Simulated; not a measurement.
# Magnetic order of InNi₂SbO₆ against temperature

InNi₂SbO₆ (space group R3, No. 146), a = 5.286 Å and c = 14.240 Å. Exchange couplings were calculated with the PBE+U functional (a plane-wave cutoff of 420 eV and 6 × 6 × 6 k-points), with U = 6 eV on Ni d, in the antiferromagnetic state. A classical Heisenberg model with these couplings (pairs out to 6.5 Å, 432 spins in a periodic cell) was then sampled by Monte Carlo. The order parameter is 1 when all spins follow the pattern of the state that the couplings come from.

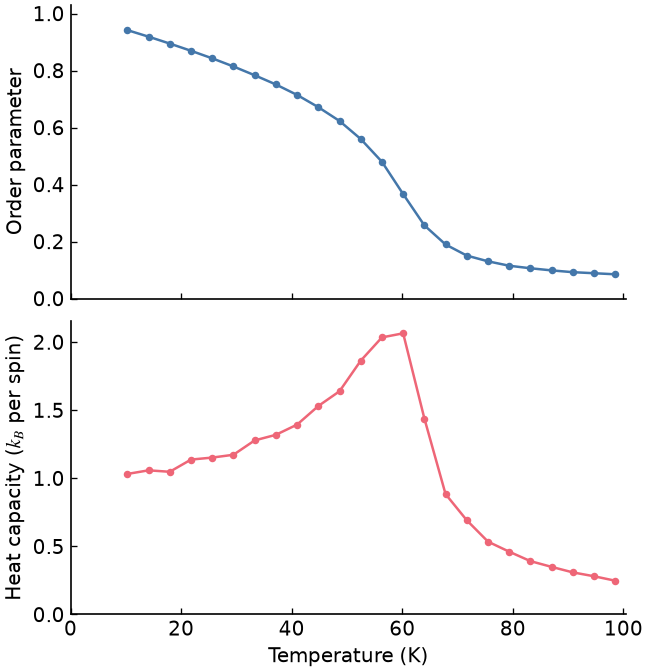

## Exercises

1. Read the transition temperature off the plots.
2. Mean-field theory with the same couplings gives 86 K. How far is that from the simulation, and why?

## Answers

1. The heat capacity is highest at 60 K, and the order parameter falls through one half at 55 K.
2. It lies 42 % above the peak. Mean-field theory leaves out fluctuations; the small cell also moves the peak down by a few per cent.

Above the transition the order parameter doesn't drop to zero, because the cell holds only 432 spins. Whether the real crystal orders in this way isn't compared here. The cell is a computed one from the Materials Project, not a measured one.

The run (SCF, exchange couplings and bands, from a saved state, PBE+U, spin-polarised, InNi2SbO6, 10 atoms, k-mesh 6×6×6, cutoff 420 eV) took 13 min on 4 threads of Arm Neoverse V1, shared host. The earlier runs whose files it reads are not counted.
